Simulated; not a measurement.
# Monte Carlo simulation of the spins in MnRh

MnRh (space group P4/mmm, No. 123), with a = 2.779 Å and c = 3.560 Å. Classical Heisenberg spins (576 of them), simulated by Monte Carlo with exchange couplings computed with PBEsol.

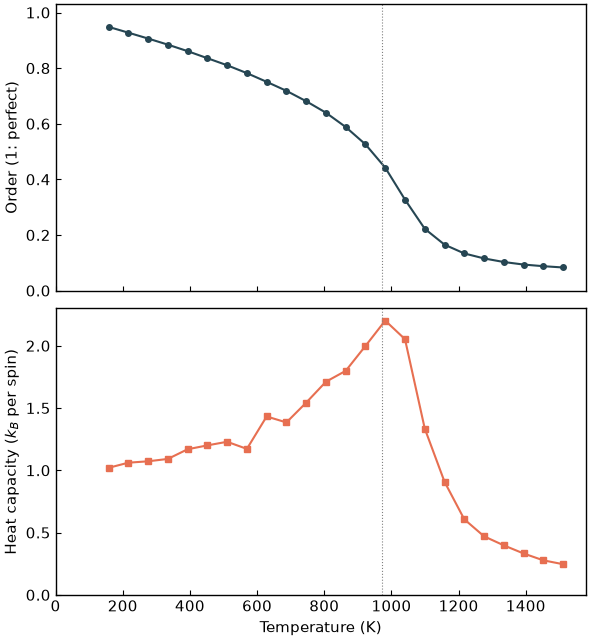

The heat capacity peaks near 973 K, where the antiferromagnetic order breaks down; the grid of temperatures makes this uncertain by some 59 K. Mean-field theory with the same couplings puts the transition at 1343 K, about 40 % higher, because it leaves out the fluctuations of neighbouring spins. Couplings and temperature belong to the order that was computed; the real material may order differently. Above the peak a little order remains because the simulated piece of crystal is finite, and the scatter of the points is statistical. Towards low temperature the heat capacity tends to one k_B per spin, not to zero: the spins are classical vectors.

The run (SCF, exchange couplings and bands, from a saved state, PBEsol, spin-polarised, MnRh, 4 atoms, k-mesh 7×14×12, cutoff 420 eV) took 7.2 min on 4 threads of Intel Xeon Platinum 8488C (Sapphire Rapids), shared host. The earlier runs whose files it reads are not counted.
